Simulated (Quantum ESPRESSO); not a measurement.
System: Pd.

Input file:

```
&CONTROL
  calculation = 'scf'
  prefix = 'pwscf'
  outdir = './tmp'
  pseudo_dir = './pseudo'
  tprnfor = .true.
  disk_io = 'low'
/
&SYSTEM
  ibrav = 0
  A = 2.77339233
  nat = 1
  ntyp = 1
  ecutwfc = 70
  nbnd = 18
  input_dft = 'XC-000I-000I-000I-000I-202L-231L'
  occupations = 'smearing'
  smearing = 'mv'
  degauss = 0.00734986
  nspin = 2
  starting_magnetization(1) = 0.0278
  vdw_corr = 'grimme-d2'
  london_s6 = 1
/
&ELECTRONS
  conv_thr = 1d-08
  electron_maxstep = 120
  mixing_beta = 0.3
/
ATOMIC_SPECIES
Pd   106.4200 Pd_ONCV_PBE-1.2.upf
CELL_PARAMETERS alat
   0.0062825587    0.7110137209    0.7031500660
   0.7065812431    0.0134878140    0.6959448107
   0.7124531133    0.7096806963    0.0076159438
ATOMIC_POSITIONS alat
Pd     0.0162748456    0.0044006159    0.0341933545
K_POINTS automatic
8 8 8 0 0 0
```

Run with:

```sh
OMP_NUM_THREADS=1 pw.x -in pw.in > pw.out
OMP_NUM_THREADS=1 pp.x -in pp_density.in > pp_density.out
OMP_NUM_THREADS=1 pp.x -in pp_potential.in > pp_potential.out
OMP_NUM_THREADS=1 pp.x -in pp_spin.in > pp_spin.out
OMP_NUM_THREADS=1 pp.x -in pp_elf.in > pp_elf.out
```

Below, planes, directions and counts refer to the conventional cell (a = 2.72 Å, b = 2.74 Å, c = 2.75 Å, α = 60.66°, β = 61.36°, γ = 60.50°).

Space group P-1; spin-polarised.

All numbers below come from Kohn-Sham DFT of a periodic cell, TPSS with D2, SG15 PBE 1.2 (Quantum ESPRESSO 7.5).

Predict the valence pseudo-density between the atoms.

Pd–Pd (2.72 Å): the density is about 0.32 e/Å³ at the midpoint.
Pd–Pd (2.77 Å): ρ is about 0.3 e/Å³ halfway.

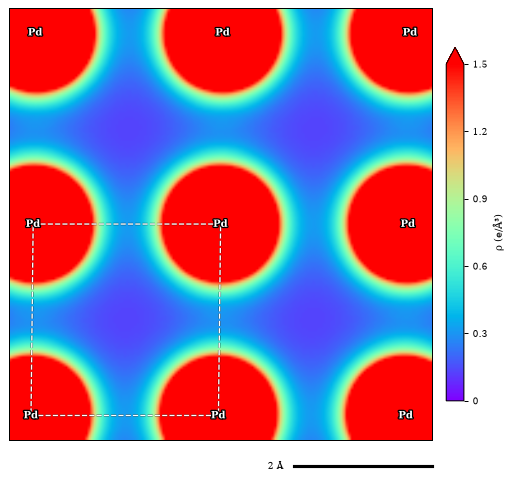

Computed valence pseudo-density on the (011) plane of the conventional cell. 

The density is the valence pseudo-density of a pseudopotential calculation; it isn't the true density close to the nuclei.

Timing: the Quantum ESPRESSO run behind this took 17 min (wall time) on one thread of Arm Neoverse N1. The host was shared with other jobs, which can slow a run.
